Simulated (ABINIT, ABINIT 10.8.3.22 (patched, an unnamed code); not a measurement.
## Quasiparticle gap of BaS (Fm-3m) in ABINIT

How does a plane-wave GW calculation on BaS (Fm-3m) run from the first input to the gap?

Main program and level: ABINIT 10.8.3.22 (patched build); LDA and many-body steps on it, plane waves.

## 1. The starting structure

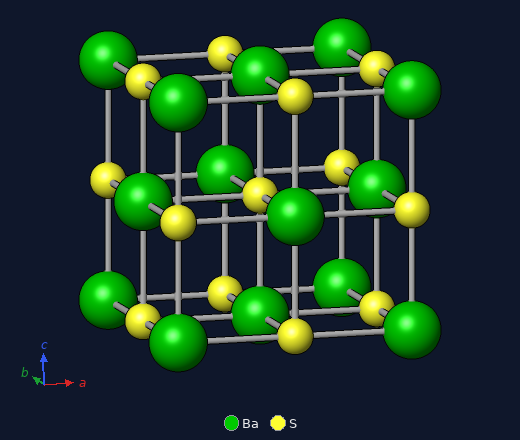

Start, viewed slightly off an axis; barium green, sulfur yellow. This picture shows the conventional cell, with its axes. Some periodic images of atoms are drawn too.

The cell and positions come from the Crystallography Open Database and are kept as given unless a step says otherwise. Spin-orbit coupling is left out unless a step names it.

## 2. Ground state

This step: ABINIT 10.8.3.22 (patched build); DFT, LDA, plane waves, norm-conserving pseudopotentials.

The ground-state density comes first.

Input file run.abi:

```
acell 3*1.0 Angstrom
rprim 
  0.000000000000 3.193750000000 3.193750000000
  3.193750000000 0.000000000000 3.193750000000
  3.193750000000 3.193750000000 0.000000000000
ntypat 2
znucl 56 16
natom 2
typat 1 2
xred 
  0.000000000000 0.000000000000 0.000000000000
  0.500000000000 0.500000000000 0.500000000000
pp_dirpath "pseudos"
pseudos "Ba.upf, S.upf"
ecut 21
ngkpt 6 6 6
nshiftk 1
shiftk 0 0 0
kptopt 1
chksymbreak 0
nband 13
occopt 1
tolvrs 1e-10
nstep 60
prtwf 0
optforces 0
optstress 0
indata_prefix "in"
outdata_prefix "out"
tmpdata_prefix "tmp"
```

Command:

```
> abinit run.abi > log
```

Numbers of over 12 decimals in the logs are rounded to 6 here.

Log:

```text
.Version 10.8.3.22 of ABINIT. v10.8.2 released Aug 2026.

 Symmetries : space group Fm -3 m (#225); Bravais cF (face-center cubic)
================================================================================
 Values of the parameters that define the memory need of the present run
     intxc =       0    ionmov =       0      iscf =       7    lmnmax =       6
     lnmax =       6     mgfft =      36  mpssoang =       3    mqgrid =    3001
     natom =       2  nloc_mem =       1    nspden =       1   nspinor =       1
    nsppol =       1      nsym =      48    n1xccc =    2501    ntypat =       2
    occopt =       1   xclevel =       1
-    mband =          13        mffmem =           1         mkmem =          16
       mpw =        2030          nfft =       46656          nkpt =          16
================================================================================
  Rough estimation (10% accuracy) of disk space for files :
================================================================================

--------------------------------------------------------------------------------
------------- Echo of variables that govern the present computation ------------
--------------------------------------------------------------------------------
 -outvars: echo values of preprocessed input variables --------
            acell      1.8897261259E+00  1.8897261259E+00  1.8897261259E+00 Bohr

      chksymbreak           0
             ecut      2.10000000E+01 Hartree
-          fftalg         112

              ixc       -1012
              kpt      0.00000000E+00  0.00000000E+00  0.00000000E+00
                       1.66666667E-01  0.00000000E+00  0.00000000E+00
                       3.33333333E-01  0.00000000E+00  0.00000000E+00
                       5.00000000E-01  0.00000000E+00  0.00000000E+00
                       1.66666667E-01  1.66666667E-01  0.00000000E+00
                       3.33333333E-01  1.66666667E-01  0.00000000E+00
                       5.00000000E-01  1.66666667E-01  0.00000000E+00
                      -3.33333333E-01  1.66666667E-01  0.00000000E+00
                      -1.66666667E-01  1.66666667E-01  0.00000000E+00
   [... 5 further rows ...]
                      -3.33333333E-01  3.33333333E-01  1.66666667E-01
                      -3.33333333E-01  5.00000000E-01  1.66666667E-01
         kptrlatt        6    0    0      0    6    0      0    0    6
          kptrlen      5.12113274E+01
P           mkmem          16
            natom           2
            nband          13
            ngfft          36      36      36
             nkpt          16
            nstep          60
             nsym          48
           ntypat           2
              occ      2.000000  2.000000  2.000000  2.000000  2.000000  2.000000
                       2.000000  2.000000  0.000000  0.000000  0.000000  0.000000
                       0.000000
        optforces           0
        optstress           0
            prtwf           0
            rprim      0.0000000000E+00  3.1937500000E+00  3.1937500000E+00
[...]
spgroup         225

           tolvrs      1.00000000E-10

             xred      0.0000000000E+00  0.0000000000E+00  0.0000000000E+00
[...]
znucl       56.00000   16.00000

================================================================================

 chkinp: Checking input parameters for consistency.

================================================================================
== DATASET  1 ==================================================================
-   mpi_nproc: 1, omp_nthreads: -1 (-1 if OMP is not activated)

--- !DatasetInfo
iteration_state: {dtset: 1, }
dimensions: {natom: 2, nkpt: 16, mband: 13, nsppol: 1, nspinor: 1, nspden: 1, mpw: 2030, }
cutoff_energies: {ecut:  21.0, pawecutdg:  -1.0, }
electrons: {nelect:   1.60000000E+01, charge:   0.00000000E+00, occopt:   1.00000000E+00, tsmear:   1.00000000E-02, }

 Real(R)+Recip(G) space primitive vectors, cartesian coordinates (Bohr,Bohr^-1):
 R(1)=  0.0000000  6.0353128  6.0353128  G(1)= -0.0828457  0.0828457  0.0828457
 R(2)=  6.0353128  0.0000000  6.0353128  G(2)=  0.0828457 -0.0828457  0.0828457
 R(3)=  6.0353128  6.0353128  0.0000000  G(3)=  0.0828457  0.0828457 -0.0828457
 Unit cell volume ucvol=  4.3967255E+02 bohr^3
 Angles (23,13,12)=  6.00000000E+01  6.00000000E+01  6.00000000E+01 degrees

 getcut: wavevector=  0.0000  0.0000  0.0000  ngfft=  36  36  36
         ecut(hartree)=     21.000   => boxcut(ratio)=   2.04462

--- Pseudopotential description ------------------------------------------------
- Ba Generated using ONCVPSP code by D. R. Hamann
- 56.00000  10.00000  180309                  znucl, zion, pspdat
12 -1012 2 -1 1912                            pspcod,pspxc,lmax,lloc,mmax
     nproj     2     2     2
  pspatm : epsatm=   25.95172157
         --- l  ekb(1:nproj) -->
[...]
pspatm: atomic psp has been read  and splines computed

- S Generated using ONCVPSP code by D. R. Hamann
- 16.00000   6.00000  180309                  znucl, zion, pspdat
12 -1012 2 -1 1132                            pspcod,pspxc,lmax,lloc,mmax
     nproj     2     2     2
  pspatm : epsatm=    8.64647033
         --- l  ekb(1:nproj) -->
[...]
2   -2.858321   -0.603195
 pspatm: atomic psp has been read  and splines computed

   5.53571070E+02                                ecore*ucvol(ha*bohr**3)
--------------------------------------------------------------------------------

_setup2: Arith. and geom. avg. npw (full set) are    2024.069    2024.057

================================================================================

--- !BeginCycle
iteration_state: {dtset: 1, }
solver: {iscf: 7, nstep: 60, nline: 4, wfoptalg: 0, }
tolerances: {tolvrs: 1.00E-10, }

     iter   Etot(hartree)      deltaE(h)  residm     vres2
 ETOT  1  -39.345362869927    -3.935E+01 2.207E-02 1.157E+02
 ETOT  2  -39.377119259255    -3.176E-02 1.480E-02 2.382E+01
 ETOT  3  -39.384068487205    -6.949E-03 6.597E-04 1.955E-01
 ETOT  4  -39.384114201425    -4.571E-05 2.772E-04 1.442E-03
 ETOT  5  -39.384114348094    -1.467E-07 5.393E-05 1.471E-04
 ETOT  6  -39.384114378538    -3.044E-08 2.310E-05 3.246E-06
 ETOT  7  -39.384114378862    -3.242E-10 2.049E-05 1.253E-07
 ETOT  8  -39.384114378895    -3.290E-11 9.496E-06 1.165E-09
 ETOT  9  -39.384114378895     3.979E-13 8.454E-06 1.167E-11

 At SCF step    9       vres2   =  1.17E-11 < tolvrs=  1.00E-10 =>converged.

--- !ResultsGS
iteration_state: {dtset: 1, }
comment   : Summary of ground state results
lattice_vectors:
- [  0.0000000,   6.0353128,   6.0353128, ]
- [  6.0353128,   0.0000000,   6.0353128, ]
- [  6.0353128,   6.0353128,   0.0000000, ]
lattice_lengths: [   8.53522,    8.53522,    8.53522, ]
lattice_angles: [ 60.000,  60.000,  60.000, ] # degrees, (23, 13, 12)
lattice_volume:   4.3967255E+02
convergence: {deltae:  3.979E-13, res2:  1.167E-11, residm:  8.454E-06, diffor:  0.000E+00, }
etotal    :  -3.93841144E+01
entropy   :   0.00000000E+00
fermie    :   1.28490472E-01
cartesian_stress_tensor: null
pressure_GPa: null
xred      :
- [  0.0000E+00,   0.0000E+00,   0.0000E+00, Ba]
- [  5.0000E-01,   5.0000E-01,   5.0000E-01,  S]
cartesian_forces: null
force_length_stats: {min: null, max: null, mean: null, }

 Integrated electronic density in atomic spheres:
 ------------------------------------------------
 Atom  Sphere_radius  Integrated_density
    1        2.00000          5.25005712
    2        2.00000          3.88546442
================================================================================

 ----iterations are completed or convergence reached----

 Mean square residual over all n,k,spin=   79.903E-09; max=  84.544E-07
 reduced coordinates (array xred) for    2 atoms
       0.000000000000      0.000000000000      0.000000000000
       0.500000000000      0.500000000000      0.500000000000
 rms dE/dt=  0.0000E+00; max dE/dt=  0.0000E+00; dE/dt below (all hartree)
    1       0.000000000000      0.000000000000      0.000000000000
    2       0.000000000000      0.000000000000      0.000000000000

 cartesian coordinates (angstrom) at end:
    1      0.000000     0.000000     0.000000
    2      3.193750     3.193750     3.193750
 length scales=  1.889726125908  1.889726125908  1.889726125908 bohr
              =  1.000000000000  1.000000000000  1.000000000000 angstroms
 prteigrs : about to open file out_EIG
 Fermi (or HOMO) energy (hartree) =   0.12849   Average Vxc (hartree)=  -0.33729
 Eigenvalues (hartree) for nkpt=  16  k points:
 kpt#   1, nband= 13, wtk=  0.00463, kpt=  0.0000  0.0000  0.0000 (reduced coord)
  -0.83003   -0.27821   -0.27821   -0.27821   -0.25031    0.12849    0.12849    0.12849
   0.25058    0.26618    0.26618    0.26618    0.30232
 prteigrs : prtvol=0 or 1, do not print more k-points.

--- !EnergyTerms
iteration_state     : {dtset: 1, }
comment             : Components of total free energy in Hartree
kinetic             :  1.03748933747366E+01
hartree             :  4.57530464122946E+00
xc                  : -9.85663958915363E+00
Ewald energy        : -3.12456541786108E+01
psp_core            :  1.25905306829762E+00
local_psp           : -1.95224739187238E+01
non_local_psp       :  5.03140222332993E+00
total_energy        : -3.93841143788947E+01
total_energy_eV     : -1.07169634832000E+03
band_energy         : -3.26265714020685E+00

== END DATASET(S) ==============================================================
================================================================================

 -outvars: echo values of variables after computation  --------
           etotal     -3.9384114379E+01
            nband          13
             nkpt          16
          spgroup         225
 [... the other variables as echoed above ...]

 Calculation completed.
```

Elapsed: 10 s, on 1 MPI rank of Arm Neoverse V2, shared host; peak memory 0.07 GiB.

Numbers from this step:

```
total energy               : -1071.6963 eV
gap                        : 1.948 eV
k of the valence top       : 0, 0, 0
k of the conduction bottom : 0.5, 0.5, 0
least direct gap           : 2.079 eV
```

The gap is indirect, with the least direct gap 0.13 eV higher.

## 3. Bands along the symmetry lines

The cheap functional maps the bands first; the places of the edges decide which points the dearer methods must see.

Input file run.abi:

```
acell 3*1.0 Angstrom
rprim 
  0.000000000000 3.193750000000 3.193750000000
  3.193750000000 0.000000000000 3.193750000000
  3.193750000000 3.193750000000 0.000000000000
ntypat 2
znucl 56 16
natom 2
typat 1 2
xred 
  0.000000000000 0.000000000000 0.000000000000
  0.500000000000 0.500000000000 0.500000000000
pp_dirpath "pseudos"
pseudos "Ba.upf, S.upf"
ecut 21
iscf -2
irdden 1
kptopt 0
nkpt 50
kpt 
  0.00000000 0.00000000 0.00000000
  0.06250000 0.00000000 0.06250000
  0.12500000 0.00000000 0.12500000
  0.18750000 0.00000000 0.18750000
  0.25000000 0.00000000 0.25000000
  0.31250000 0.00000000 0.31250000
  0.37500000 0.00000000 0.37500000
  0.43750000 0.00000000 0.43750000
  0.50000000 0.00000000 0.50000000
  0.51562500 0.03125000 0.51562500
  0.53125000 0.06250000 0.53125000
  0.54687500 0.09375000 0.54687500
  0.56250000 0.12500000 0.56250000
  0.57812500 0.15625000 0.57812500
  0.59375000 0.18750000 0.59375000
  0.60937500 0.21875000 0.60937500
  0.62500000 0.25000000 0.62500000
  0.37500000 0.37500000 0.75000000
  0.32812500 0.32812500 0.65625000
  0.28125000 0.28125000 0.56250000
  0.23437500 0.23437500 0.46875000
  0.18750000 0.18750000 0.37500000
  0.14062500 0.14062500 0.28125000
  0.09375000 0.09375000 0.18750000
  0.04687500 0.04687500 0.09375000
  0.00000000 0.00000000 0.00000000
  0.06250000 0.06250000 0.06250000
  0.12500000 0.12500000 0.12500000
  0.18750000 0.18750000 0.18750000
  0.25000000 0.25000000 0.25000000
  0.31250000 0.31250000 0.31250000
  0.37500000 0.37500000 0.37500000
  0.43750000 0.43750000 0.43750000
  0.50000000 0.50000000 0.50000000
  0.50000000 0.46875000 0.53125000
  0.50000000 0.43750000 0.56250000
  0.50000000 0.40625000 0.59375000
  0.50000000 0.37500000 0.62500000
  0.50000000 0.34375000 0.65625000
  0.50000000 0.31250000 0.68750000
  0.50000000 0.28125000 0.71875000
  0.50000000 0.25000000 0.75000000
  0.50000000 0.21875000 0.71875000
  0.50000000 0.18750000 0.68750000
  0.50000000 0.15625000 0.65625000
  0.50000000 0.12500000 0.62500000
  0.50000000 0.09375000 0.59375000
  0.50000000 0.06250000 0.56250000
  0.50000000 0.03125000 0.53125000
  0.50000000 0.00000000 0.50000000
istwfk *1
nband 15
nbdbuf 2
tolwfr 1e-08
nstep 40
prtwf 0
prtvol 0
indata_prefix "in"
outdata_prefix "out"
tmpdata_prefix "tmp"
```

Command:

```
> abinit run.abi > log
```

Log:

```text
.Version 10.8.3.22 of ABINIT. v10.8.2 released Aug 2026.

 Symmetries : space group Fm -3 m (#225); Bravais cF (face-center cubic)
[... echo of the input left out ...]
== DATASET  1 ==================================================================
-   mpi_nproc: 1, omp_nthreads: -1 (-1 if OMP is not activated)

--- !DatasetInfo
iteration_state: {dtset: 1, }
dimensions: {natom: 2, nkpt: 50, mband: 15, nsppol: 1, nspinor: 1, nspden: 1, mpw: 2085, }
cutoff_energies: {ecut:  21.0, pawecutdg:  -1.0, }
electrons: {nelect:   1.60000000E+01, charge:   0.00000000E+00, occopt:   1.00000000E+00, tsmear:   1.00000000E-02, }

 Real(R)+Recip(G) space primitive vectors, cartesian coordinates (Bohr,Bohr^-1):
 R(1)=  0.0000000  6.0353128  6.0353128  G(1)= -0.0828457  0.0828457  0.0828457
 R(2)=  6.0353128  0.0000000  6.0353128  G(2)=  0.0828457 -0.0828457  0.0828457
 R(3)=  6.0353128  6.0353128  0.0000000  G(3)=  0.0828457  0.0828457 -0.0828457
 Unit cell volume ucvol=  4.3967255E+02 bohr^3
 Angles (23,13,12)=  6.00000000E+01  6.00000000E+01  6.00000000E+01 degrees

 getcut: wavevector=  0.0000  0.0000  0.0000  ngfft=  36  36  36
         ecut(hartree)=     21.000   => boxcut(ratio)=   2.04462

--- Pseudopotential description ------------------------------------------------
- Ba Generated using ONCVPSP code by D. R. Hamann
- 56.00000  10.00000  180309                  znucl, zion, pspdat
12 -1012 2 -1 1912                            pspcod,pspxc,lmax,lloc,mmax
     nproj     2     2     2
  pspatm : epsatm=   25.95172157
         --- l  ekb(1:nproj) -->
             0    6.668455    0.685657
             1    5.046948    0.410312
             2    2.551809    0.419281
 pspatm: atomic psp has been read  and splines computed

- S Generated using ONCVPSP code by D. R. Hamann
- 16.00000   6.00000  180309                  znucl, zion, pspdat
12 -1012 2 -1 1132                            pspcod,pspxc,lmax,lloc,mmax
     nproj     2     2     2
  pspatm : epsatm=    8.64647033
         --- l  ekb(1:nproj) -->
[...]
pspatm: atomic psp has been read  and splines computed

--------------------------------------------------------------------------------

================================================================================
 prteigrs : about to open file out_EIG
 Non-SCF case, kpt    1 (  0.00000  0.00000  0.00000), residuals and eigenvalues=
  5.65E-09  3.69E-09  4.09E-09  9.39E-09  8.32E-09  6.55E-09  6.71E-09  3.17E-09
  6.74E-09  1.70E-09  2.85E-09  9.96E-09  3.21E-09  3.41E-09  1.42E-08
 -8.3003E-01 -2.7821E-01 -2.7821E-01 -2.7821E-01 -2.5031E-01  1.2849E-01
  1.2849E-01  1.2849E-01  2.5058E-01  2.6618E-01  2.6618E-01  2.6618E-01
[...]
Non-SCF case, kpt    2 (  0.06250  0.00000  0.06250), residuals and eigenvalues=
  4.86E-09  1.69E-09  3.09E-09  5.36E-09  5.49E-09  4.92E-09  1.09E-09  1.66E-09
[...]
5.28E-09  1.08E-09  2.38E-09  3.31E-09  1.23E-09  6.87E-10  8.53E-10  4.05E-09
  4.81E-09  2.94E-09  2.73E-09  5.15E-09  3.82E-09  3.93E-09  8.39E-09
[...]
Non-SCF case, kpt   49 (  0.50000  0.03125  0.53125), residuals and eigenvalues=
[...]
Non-SCF case, kpt   50 (  0.50000  0.00000  0.50000), residuals and eigenvalues=
[...]
-8.2788E-01 -2.9672E-01 -2.8551E-01 -2.8551E-01 -2.4669E-01  1.0942E-01
  1.2368E-01  1.2368E-01  2.0008E-01  3.4389E-01  3.4543E-01  4.0259E-01
[...]
--- !ResultsGS
iteration_state: {dtset: 1, }
comment   : Summary of ground state results
lattice_vectors:
- [  0.0000000,   6.0353128,   6.0353128, ]
- [  6.0353128,   0.0000000,   6.0353128, ]
- [  6.0353128,   6.0353128,   0.0000000, ]
lattice_lengths: [   8.53522,    8.53522,    8.53522, ]
lattice_angles: [ 60.000,  60.000,  60.000, ] # degrees, (23, 13, 12)
lattice_volume:   4.3967255E+02
convergence: {deltae:  0.000E+00, res2:  0.000E+00, residm:  9.991E-09, diffor:  0.000E+00, }
etotal    :  -3.93841144E+01
entropy   :   0.00000000E+00
fermie    :   1.28490472E-01
cartesian_stress_tensor: null
pressure_GPa: null
xred      :
- [  0.0000E+00,   0.0000E+00,   0.0000E+00, Ba]
- [  5.0000E-01,   5.0000E-01,   5.0000E-01,  S]
cartesian_forces: null
force_length_stats: {min: null, max: null, mean: null, }

 Integrated electronic density in atomic spheres:
 ------------------------------------------------
 Atom  Sphere_radius  Integrated_density
[...]
================================================================================

 ----iterations are completed or convergence reached----

 Mean square residual over all n,k,spin=   46.636E-10; max=  99.913E-10
 reduced coordinates (array xred) for    2 atoms
       0.000000000000      0.000000000000      0.000000000000
       0.500000000000      0.500000000000      0.500000000000

 cartesian coordinates (angstrom) at end:
    1      0.000000     0.000000     0.000000
    2      3.193750     3.193750     3.193750
 length scales=  1.889726125908  1.889726125908  1.889726125908 bohr
              =  1.000000000000  1.000000000000  1.000000000000 angstroms
 prteigrs : about to open file out_EIG
 Eigenvalues (hartree) for nkpt=  50  k points:
 kpt#   1, nband= 15, wtk=  1.00000, kpt=  0.0000  0.0000  0.0000 (reduced coord)
[...]
kpt#   2, nband= 15, wtk=  1.00000, kpt=  0.0625  0.0000  0.0625 (reduced coord)
[...]
kpt#   3, nband= 15, wtk=  1.00000, kpt=  0.1250  0.0000  0.1250 (reduced coord)
[...]
kpt#  49, nband= 15, wtk=  1.00000, kpt=  0.5000  0.0313  0.5313 (reduced coord)
  -0.82788   -0.29662   -0.28620   -0.28562   -0.24573    0.10938    0.12203    0.12311
   0.20178    0.34475    0.34797    0.39631    0.40262    0.40363    0.43675
 kpt#  50, nband= 15, wtk=  1.00000, kpt=  0.5000  0.0000  0.5000 (reduced coord)
  -0.82788   -0.29672   -0.28551   -0.28551   -0.24669    0.10942    0.12368    0.12368
   0.20008    0.34389    0.34543    0.40259    0.40259    0.40410    0.43176

== END DATASET(S) ==============================================================
================================================================================

 -outvars: echo values of variables after computation  --------
            nband          15
             nkpt          50
          spgroup         225
 [... the other variables as echoed above ...]

 Calculation completed.
```

Elapsed: 16 s, on 1 MPI rank; peak memory 0.08 GiB.

Numbers from this step:

| Quantity | Value |
| --- | --- |
| gap | 1.948 eV |
| k of the valence top | 0, 0, 0 |
| k of the conduction bottom | 0.5, 0, 0.5 |
| least direct gap | 2.079 eV |

The gap is 1.948 eV, as in the run before at this level.

The electronic bands at the labelled points (eV, zero at the top of the highest filled band; v1 is the highest filled band, c1 the lowest empty one):

```tsv
point	v4	v3	v2	v1	c1	c2	c3	c4
Γ	-10.31	0.00	0.00	0.00	3.32	3.75	3.75	3.75
X	-10.21	-0.52	-0.13	-0.13	1.95	5.86	5.90	7.46
U	-9.70	-0.97	-0.60	-0.54	3.14	5.82	6.52	6.67
jump to K	-9.70	-0.97	-0.60	-0.54	3.14	5.82	6.52	6.67
Γ	-10.31	0.00	0.00	0.00	3.32	3.75	3.75	3.75
L	-9.05	-1.99	-1.08	-1.08	5.43	5.45	6.23	6.23
W	-9.66	-1.13	-0.49	-0.49	4.14	4.14	6.22	6.76
X	-10.21	-0.52	-0.13	-0.13	1.95	5.86	5.90	7.46
```

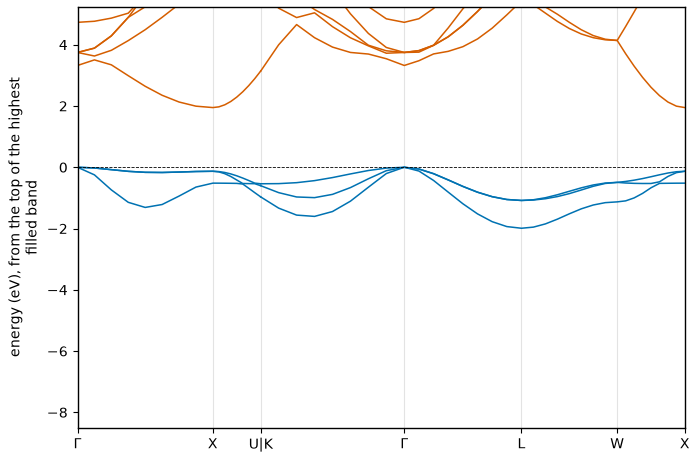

Electronic bands along the path; lines of filled and empty bands in two colours.

(Part 1 of 2 ends here.)

[Paths, hosts, dates, memory and timing lines, banners, echoed tables and standing remarks are left out of the program output.]

[Logs are printed without paths, hosts, clocks, repeated set-up lines and the standing remarks that a program may print on its own settings, such as how far it seeks lower states.]

[Runs of the session that timed out or met a known fault of the program may be left out.]

[Hosts, paths, dates, database ids (printed as entryN), source tags and the programs' standing remarks are cut or masked in the printed files.]

[G0W0 gaps are taken among the corrected bands and points alone; a level outside them can change the order at an edge.]

[Where the unnamed code stands beside ABINIT at settings called matched, ABINIT's density can come from a denser mesh and the files from another edition; pairs whose starting gaps differed by over 0.03 eV were left out, so agreement reads better than it is.]
